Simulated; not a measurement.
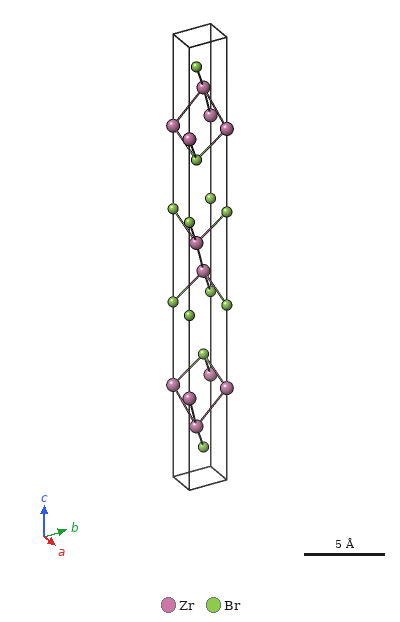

**Figure 1.** The structure as given in the input (ball-and-stick view of the cell 3 times as large as that of the calculation, set on its symmetry axes, seen slightly off an axis). An atom can appear more than once, as a periodic image.

**Elastic-constant calculation of ZrBr (part 1 of 2)**

ZrBr (4 atoms in the cell), computed with DFT, PBEsol, all-electron LAPW, scalar-relativistic; elastic constants from stresses of strained cells, no spin polarisation.

The structure derives from an entry of the Crystallography Open Database. It belongs to a series of runs on one base structure; here: ions clamped.

**The program's output**
```
LAPW: plane waves up to 7.857 Å⁻¹, error target 1.0e-3 eV per atom; small_component_spin mean_spin; Br in spheres of 1.310 Å, 25 of its electrons in bands, Dirac shells []; Zr in spheres of 1.350 Å, 30 of its electrons in bands, Dirac shells [] (how accurate: hamiltonian.pseudopotentials.lapw.basis_error, Limitations)
Engine: dft, x86_64-unknown-linux-gnu
Pseudopotentials: kind: all_electron
Pseudopotential: Zr, LAPW, valence charge 30, lapw/all_electron/scalar/gaussian/Zr, Koelling and Harmon's equation, gaussian nucleus
Pseudopotential: Br, LAPW, valence charge 25, lapw/all_electron/scalar/gaussian/Br, Koelling and Harmon's equation, gaussian nucleus
Functional definition: PBEsol
  exchange = pbesol_x
  correlation = pbesol_c
Crystal: 4 atoms, lattice volume = 100.761 Å³
Basis set: ecut = 235.17673741745816 eV, 841 PW (Γ), FFT grids on a1−a3, a2−a3, a3, exchange–correlation at level 2
Bands: 66, of which v1, the nominal top of the filled ones, is band 55 counted from 1 (54 counted from 0)
Symmetry: 12 space group operations
Space group: R-3m (ITA 166), of the structure as read, at distance tolerance 4.7e-5 Å
k-points: 189 of 1728
Non-local potential: Zr, projectors of the file, none
Non-local potential: Br, projectors of the file, none
Initial density: superposition of atomic densities (chi_scale 0.1, normalization cell, long waves of neutral atoms (reshape's long-wave potential 6.53 eV rms, cloud 2.95 Å wide))
Initial wavefunctions: plane waves of lowest kinetic energy (no species holds an atomic orbital)
Functional: x = pbesol(κ = 0.804, μ = 0.12345679012345678), c = pbesol(β = 0.046)
iter 1 solved again at ethr=7.87e-3 eV; its pass at ethr=1.00e-1 eV (dr2=8.65e0 eV) is discarded
SCF iter   1: F=—  HF=-337506.469857 eV  |F-HF|=—  |Δ(HF+E_count)|=         —  Δρ=3.01e-2  dr2=8.66e0  ethr=7.87e-3  ⟨swp⟩=2.0  Hψ=76625  notcnv=0
preconditioner: auto → LDOS  [metal: Δε(μ)=0.191 eV  Ē_g=9.203 eV  σ=0.100 eV  W_gap=0.39  n_scr=44 (ndim 8)  ℏωp=17.4 eV  f_vac=0.148  D(μ)=0.70/eV (n_scr^D=2)  β→1.0]
SCF iter   2: F=—  HF=-337511.779972 eV  |F-HF|=—  |Δ(HF+E_count)|=    5.31e0  Δρ=6.36e-2  dr2=6.27e1  ethr=7.87e-3  ⟨swp⟩=3.8  Hψ=38461  notcnv=0  recentre
iter 3 solved again at ethr=7.13e-4 eV; its pass at ethr=7.87e-3 eV (dr2=7.85e-1 eV) is discarded
SCF iter   3: F=—  HF=-337505.153568 eV  |F-HF|=—  |Δ(HF+E_count)|=    6.63e0  Δρ=1.30e-2  dr2=7.84e-1  ethr=7.13e-4  ⟨swp⟩=2.0  Hψ=63235  notcnv=0
SCF iter   4: F=—  HF=-337505.031595 eV  |F-HF|=—  |Δ(HF+E_count)|=   1.22e-1  Δρ=5.85e-3  dr2=6.39e-2  ethr=7.13e-4  ⟨swp⟩=3.0  Hψ=38309  notcnv=0
SCF iter   5: F=—  HF=-337504.985394 eV  |F-HF|=—  |Δ(HF+E_count)|=         —  Δρ=1.07e-3  dr2=2.24e-3  ethr=5.81e-5  ⟨swp⟩=2.0  Hψ=37675  notcnv=0
the basis was enlarged: its passes take 292.6 KiB over the memory plan, 2 of 2 planned eigensolver slots
SCF iter   6: F=—  HF=-337504.985355 eV  |F-HF|=—  |Δ(HF+E_count)|=   3.86e-5  Δρ=3.02e-4  dr2=1.44e-4  ethr=2.03e-6  ⟨swp⟩=3.0  Hψ=39030  notcnv=0
SCF iter   7: F=—  HF=-337504.985462 eV  |F-HF|=—  |Δ(HF+E_count)|=   1.07e-4  Δρ=8.25e-5  dr2=6.51e-6  ethr=1.31e-7  ⟨swp⟩=3.0  Hψ=39513  notcnv=0
SCF iter   8: F=—  HF=-337504.985470 eV  |F-HF|=—  |Δ(HF+E_count)|=   8.00e-6  Δρ=1.82e-5  dr2=4.53e-7  ethr=5.92e-9  ⟨swp⟩=3.0  Hψ=39250  notcnv=0
SCF iter   9: F=—  HF=-337504.985471 eV  |F-HF|=—  |Δ(HF+E_count)|=   8.72e-7  Δρ=6.05e-6  dr2=6.51e-8  ethr=4.12e-10  ⟨swp⟩=3.0  Hψ=39667  notcnv=0
SCF iter  10: F=—  HF=-337504.985471 eV  |F-HF|=—  |Δ(HF+E_count)|=   4.85e-8  Δρ=1.00e-6  dr2=2.54e-9  ethr=5.92e-11  ⟨swp⟩=3.0  Hψ=39678  notcnv=0
SCF iter  11: F=—  HF=-337504.985471 eV  |F-HF|=—  |Δ(HF+E_count)|=   2.15e-9  Δρ=2.71e-7  dr2=2.87e-10  ethr=1.74e-11 (applied; sched 2.31e-12)  ⟨swp⟩=2.5  Hψ=37753  notcnv=0
SCF iter  12: F=—  HF=-337504.985471 eV  |F-HF|=—  |Δ(HF+E_count)|=  6.98e-10  Δρ=9.22e-8  dr2=3.46e-11  ethr=1.73e-11 (applied; sched 1.00e-12)  ⟨swp⟩=2.0  Hψ=37622  notcnv=0
SCF iter  13: F=—  HF=-337504.985471 eV  |F-HF|=—  |Δ(HF+E_count)|=  1.75e-10  Δρ=2.74e-8  dr2=1.19e-12  ethr=1.73e-11 (applied; sched 1.00e-12)  ⟨swp⟩=2.0  Hψ=37622  notcnv=0
SCF iter  14: F=-337504.985471 eV  HF=-337504.985471 eV  |F-HF|=2.33e-10  |Δ(HF+E_count)|=  5.24e-10  Δρ=7.37e-9  dr2=4.88e-14  ethr=1.73e-11 (applied; sched 1.00e-12)  ⟨swp⟩=2.0  Hψ=37622  notcnv=0
SCF 1 converged in 14 iterations: F = -337504.985471 eV  dr2 = 4.88e-14
Crystal: 4 atoms, lattice volume = 100.459 Å³
Basis set: ecut = 235.6482699203173 eV, 841 PW (Γ), FFT grids on a1−a3, a2−a3, a3, exchange–correlation at level 2
Symmetry: 4 space group operations
k-points: 476 of 1728
Initial density: handed on by an earlier stage of this run
Initial wavefunctions: plane waves of lowest kinetic energy (no species holds an atomic orbital; no wavefunctions were taken with the density)
iter 1 solved again at ethr=1.02e-7 eV; its pass at ethr=1.00e-1 eV (dr2=1.13e-4 eV) is discarded
SCF iter   1: F=—  HF=-337504.985126 eV  |F-HF|=—  |Δ(HF+E_count)|=         —  Δρ=2.12e-4  dr2=1.13e-4  ethr=1.02e-7  ⟨swp⟩=5.1  Hψ=248144  notcnv=0
preconditioner: auto → LDOS  [metal: Δε(μ)=0.268 eV  Ē_g=9.666 eV  σ=0.100 eV  W_gap=0.45  n_scr=44 (ndim 8)  ℏωp=17.4 eV  f_vac=0.163  D(μ)=0.85/eV (n_scr^D=2)  β→1.0]
SCF iter   2: F=—  HF=-337504.985157 eV  |F-HF|=—  |Δ(HF+E_count)|=   3.14e-5  Δρ=2.08e-4  dr2=3.13e-4  ethr=1.02e-7  ⟨swp⟩=3.0  Hψ=99906  notcnv=0  recentre
SCF iter   3: F=—  HF=-337504.985098 eV  |F-HF|=—  |Δ(HF+E_count)|=   5.88e-5  Δρ=7.10e-5  dr2=2.92e-5  ethr=1.02e-7  ⟨swp⟩=3.0  Hψ=98080  notcnv=0
iter 4 solved again at ethr=1.02e-10 eV; its pass at ethr=2.65e-8 eV (dr2=1.12e-7 eV) is discarded
SCF iter   4: F=—  HF=-337504.985092 eV  |F-HF|=—  |Δ(HF+E_count)|=   6.01e-6  Δρ=1.11e-5  dr2=1.11e-7  ethr=1.02e-10  ⟨swp⟩=2.6  Hψ=160247  notcnv=0
SCF iter   5: F=—  HF=-337504.985092 eV  |F-HF|=—  |Δ(HF+E_count)|=  2.33e-10  Δρ=2.77e-6  dr2=7.09e-9  ethr=1.01e-10  ⟨swp⟩=3.0  Hψ=96707  notcnv=0
SCF iter   6: F=—  HF=-337504.985092 eV  |F-HF|=—  |Δ(HF+E_count)|=  8.15e-10  Δρ=5.54e-7  dr2=2.16e-10  ethr=1.75e-11 (applied; sched 6.44e-12)  ⟨swp⟩=2.3  Hψ=94842  notcnv=0
SCF iter   7: F=—  HF=-337504.985092 eV  |F-HF|=—  |Δ(HF+E_count)|=   1.46e-9  Δρ=1.39e-7  dr2=1.20e-11  ethr=1.73e-11 (applied; sched 1.00e-12)  ⟨swp⟩=2.0  Hψ=94698  notcnv=0
SCF iter   8: F=—  HF=-337504.985092 eV  |F-HF|=—  |Δ(HF+E_count)|=  2.33e-10  Δρ=2.12e-8  dr2=2.10e-13  ethr=1.73e-11 (applied; sched 1.00e-12)  ⟨swp⟩=2.0  Hψ=94698  notcnv=0
SCF iter   9: F=-337504.985092 eV  HF=-337504.985092 eV  |F-HF|=2.91e-10  |Δ(HF+E_count)|=  2.91e-10  Δρ=6.28e-9  dr2=1.62e-14  ethr=1.73e-11 (applied; sched 1.00e-12)  ⟨swp⟩=2.0  Hψ=94698  notcnv=0
SCF 2 converged in 9 iterations: F = -337504.985092 eV  dr2 = 1.62e-14
Crystal: 4 atoms, lattice volume = 101.063 Å³
Basis set: ecut = 234.70755669921962 eV, 841 PW (Γ), FFT grids on a1−a3, a2−a3, a3, exchange–correlation at level 2
iter 1 solved again at ethr=1.34e-7 eV; its pass at ethr=1.00e-1 eV (dr2=1.48e-4 eV) is discarded
SCF iter   1: F=—  HF=-337504.985181 eV  |F-HF|=—  |Δ(HF+E_count)|=         —  Δρ=2.10e-4  dr2=1.11e-4  ethr=1.34e-7  ⟨swp⟩=5.0  Hψ=245623  notcnv=0
preconditioner: auto → LDOS  [metal: Δε(μ)=0.278 eV  Ē_g=9.641 eV  σ=0.100 eV  W_gap=0.46  n_scr=44 (ndim 8)  ℏωp=17.3 eV  f_vac=0.163  D(μ)=0.84/eV (n_scr^D=2)  β→1.0]
SCF iter   2: F=—  HF=-337504.985212 eV  |F-HF|=—  |Δ(HF+E_count)|=   3.13e-5  Δρ=2.07e-4  dr2=3.08e-4  ethr=1.01e-7  ⟨swp⟩=3.0  Hψ=99946  notcnv=0  recentre
SCF iter   3: F=—  HF=-337504.985154 eV  |F-HF|=—  |Δ(HF+E_count)|=   5.81e-5  Δρ=7.03e-5  dr2=2.88e-5  ethr=1.01e-7  ⟨swp⟩=3.0  Hψ=98200  notcnv=0
iter 4 solved again at ethr=1.03e-10 eV; its pass at ethr=2.62e-8 eV (dr2=1.13e-7 eV) is discarded
SCF iter   4: F=—  HF=-337504.985148 eV  |F-HF|=—  |Δ(HF+E_count)|=   5.91e-6  Δρ=1.11e-5  dr2=1.12e-7  ethr=1.03e-10  ⟨swp⟩=2.6  Hψ=160256  notcnv=0
SCF iter   5: F=—  HF=-337504.985148 eV  |F-HF|=—  |Δ(HF+E_count)|=   5.65e-9  Δρ=2.77e-6  dr2=7.67e-9  ethr=1.02e-10  ⟨swp⟩=3.0  Hψ=96774  notcnv=0
SCF iter   6: F=—  HF=-337504.985148 eV  |F-HF|=—  |Δ(HF+E_count)|=   1.69e-9  Δρ=5.73e-7  dr2=2.38e-10  ethr=1.75e-11 (applied; sched 6.97e-12)  ⟨swp⟩=2.4  Hψ=94997  notcnv=0
SCF iter   7: F=—  HF=-337504.985148 eV  |F-HF|=—  |Δ(HF+E_count)|=  5.24e-10  Δρ=1.44e-7  dr2=1.21e-11  ethr=1.73e-11 (applied; sched 1.00e-12)  ⟨swp⟩=2.0  Hψ=94717  notcnv=0
SCF iter   8: F=—  HF=-337504.985148 eV  |F-HF|=—  |Δ(HF+E_count)|=  5.24e-10  Δρ=2.22e-8  dr2=2.24e-13  ethr=1.73e-11 (applied; sched 1.00e-12)  ⟨swp⟩=2.0  Hψ=94717  notcnv=0
SCF iter   9: F=-337504.985148 eV  HF=-337504.985148 eV  |F-HF|=5.82e-11  |Δ(HF+E_count)|=  2.33e-10  Δρ=7.71e-9  dr2=2.15e-14  ethr=1.73e-11 (applied; sched 1.00e-12)  ⟨swp⟩=2.0  Hψ=94717  notcnv=0
SCF 3 converged in 9 iterations: F = -337504.985148 eV  dr2 = 2.15e-14
iter 1 solved again at ethr=7.25e-7 eV; its pass at ethr=1.00e-1 eV (dr2=7.97e-4 eV) is discarded
SCF iter   1: F=—  HF=-337504.985138 eV  |F-HF|=—  |Δ(HF+E_count)|=         —  Δρ=2.80e-4  dr2=8.37e-4  ethr=7.25e-7  ⟨swp⟩=4.4  Hψ=91045  notcnv=0
preconditioner: auto → LDOS  [metal: Δε(μ)=0.292 eV  Ē_g=9.664 eV  σ=0.100 eV  W_gap=0.47  n_scr=44 (ndim 8)  ℏωp=17.4 eV  f_vac=0.163  D(μ)=0.83/eV (n_scr^D=2)  β→1.0]
SCF iter   2: F=—  HF=-337504.985648 eV  |F-HF|=—  |Δ(HF+E_count)|=   5.09e-4  Δρ=6.15e-4  dr2=3.72e-3  ethr=7.25e-7  ⟨swp⟩=3.0  Hψ=39236  notcnv=0  recentre
iter 3 solved again at ethr=1.32e-8 eV; its pass at ethr=7.25e-7 eV (dr2=1.45e-5 eV) is discarded
SCF iter   3: F=—  HF=-337504.984997 eV  |F-HF|=—  |Δ(HF+E_count)|=   6.50e-4  Δρ=4.46e-5  dr2=1.45e-5  ethr=1.32e-8  ⟨swp⟩=2.0  Hψ=64563  notcnv=0
SCF iter   4: F=—  HF=-337504.984995 eV  |F-HF|=—  |Δ(HF+E_count)|=   2.70e-6  Δρ=1.38e-5  dr2=2.78e-7  ethr=1.32e-8  ⟨swp⟩=2.0  Hψ=37620  notcnv=0
SCF iter   5: F=—  HF=-337504.984995 eV  |F-HF|=—  |Δ(HF+E_count)|=   1.60e-8  Δρ=3.45e-6  dr2=9.60e-9  ethr=2.53e-10  ⟨swp⟩=3.0  Hψ=38339  notcnv=0
SCF iter   6: F=—  HF=-337504.984995 eV  |F-HF|=—  |Δ(HF+E_count)|=   7.39e-9  Δρ=5.64e-7  dr2=1.90e-10  ethr=1.75e-11 (applied; sched 8.73e-12)  ⟨swp⟩=2.1  Hψ=37637  notcnv=0
SCF iter   7: F=—  HF=-337504.984995 eV  |F-HF|=—  |Δ(HF+E_count)|=  9.31e-10  Δρ=1.59e-7  dr2=1.97e-11  ethr=1.73e-11 (applied; sched 1.00e-12)  ⟨swp⟩=2.0  Hψ=37620  notcnv=0
SCF iter   8: F=—  HF=-337504.984995 eV  |F-HF|=—  |Δ(HF+E_count)|=    0.00e0  Δρ=3.47e-8  dr2=6.01e-13  ethr=1.73e-11 (applied; sched 1.00e-12)  ⟨swp⟩=2.0  Hψ=37620  notcnv=0
SCF iter   9: F=-337504.984995 eV  HF=-337504.984995 eV  |F-HF|=2.33e-10  |Δ(HF+E_count)|=  4.66e-10  Δρ=8.11e-9  dr2=3.90e-14  ethr=1.73e-11 (applied; sched 1.00e-12)  ⟨swp⟩=2.0  Hψ=37620  notcnv=0
SCF 4 converged in 9 iterations: F = -337504.984995 eV  dr2 = 3.90e-14
iter 1 solved again at ethr=8.34e-7 eV; its pass at ethr=1.00e-1 eV (dr2=9.17e-4 eV) is discarded
SCF iter   1: F=—  HF=-337504.985204 eV  |F-HF|=—  |Δ(HF+E_count)|=         —  Δρ=2.78e-4  dr2=8.40e-4  ethr=8.34e-7  ⟨swp⟩=4.4  Hψ=90459  notcnv=0
preconditioner: auto → LDOS  [insulator: Δε(μ)=0.292 eV  Ē_g=9.642 eV  σ=0.100 eV  W_gap=0.51  n_scr=44 (ndim 8)  ℏωp=17.3 eV  f_vac=0.164  D(μ)=0.86/eV (n_scr^D=2)  ε∞_Penn≈4.2  β→1.0]
SCF iter   2: F=—  HF=-337504.985689 eV  |F-HF|=—  |Δ(HF+E_count)|=   4.85e-4  Δρ=6.06e-4  dr2=3.61e-3  ethr=7.64e-7  ⟨swp⟩=3.0  Hψ=39080  notcnv=0  recentre
iter 3 solved again at ethr=1.45e-8 eV; its pass at ethr=7.64e-7 eV (dr2=1.59e-5 eV) is discarded
SCF iter   3: F=—  HF=-337504.985063 eV  |F-HF|=—  |Δ(HF+E_count)|=   6.26e-4  Δρ=4.60e-5  dr2=1.59e-5  ethr=1.45e-8  ⟨swp⟩=2.0  Hψ=64462  notcnv=0
SCF iter   4: F=—  HF=-337504.985060 eV  |F-HF|=—  |Δ(HF+E_count)|=   2.93e-6  Δρ=1.41e-5  dr2=2.89e-7  ethr=1.44e-8  ⟨swp⟩=2.0  Hψ=37623  notcnv=0
SCF iter   5: F=—  HF=-337504.985060 eV  |F-HF|=—  |Δ(HF+E_count)|=   2.27e-9  Δρ=3.54e-6  dr2=1.07e-8  ethr=2.63e-10  ⟨swp⟩=3.0  Hψ=38372  notcnv=0
SCF iter   6: F=—  HF=-337504.985060 eV  |F-HF|=—  |Δ(HF+E_count)|=  5.24e-10  Δρ=5.61e-7  dr2=1.84e-10  ethr=1.75e-11 (applied; sched 9.76e-12)  ⟨swp⟩=2.4  Hψ=37708  notcnv=0
SCF iter   7: F=—  HF=-337504.985060 eV  |F-HF|=—  |Δ(HF+E_count)|=   1.46e-9  Δρ=1.67e-7  dr2=2.36e-11  ethr=1.73e-11 (applied; sched 1.00e-12)  ⟨swp⟩=2.0  Hψ=37622  notcnv=0
SCF iter   8: F=—  HF=-337504.985060 eV  |F-HF|=—  |Δ(HF+E_count)|=  5.82e-10  Δρ=3.89e-8  dr2=8.00e-13  ethr=1.73e-11 (applied; sched 1.00e-12)  ⟨swp⟩=2.0  Hψ=37622  notcnv=0
SCF iter   9: F=-337504.985060 eV  HF=-337504.985060 eV  |F-HF|=2.33e-10  |Δ(HF+E_count)|=  1.75e-10  Δρ=8.58e-9  dr2=4.08e-14  ethr=1.73e-11 (applied; sched 1.00e-12)  ⟨swp⟩=2.0  Hψ=37622  notcnv=0
SCF 5 converged in 9 iterations: F = -337504.985060 eV  dr2 = 4.08e-14
Basis set: ecut = 235.17709018322574 eV, 841 PW (Γ), FFT grids on a1−a3, a2−a3, a3, exchange–correlation at level 2
iter 1 solved again at ethr=4.01e-8 eV; its pass at ethr=1.00e-1 eV (dr2=4.42e-5 eV) is discarded
```

The PBEsol elastic-constant run behind this (4 atoms in its input) took 8.2 min on 2 threads of AMD EPYC 9R45 (Zen 5), with a peak memory of 3.8 GiB. The command was `dft run input.yaml --threads 2 --pin off --max-ram 5120MiB --backend cpu --events-out ev --progress --plain --runs-dir out`. The host was shared, so the time is rough. The program was a development build.
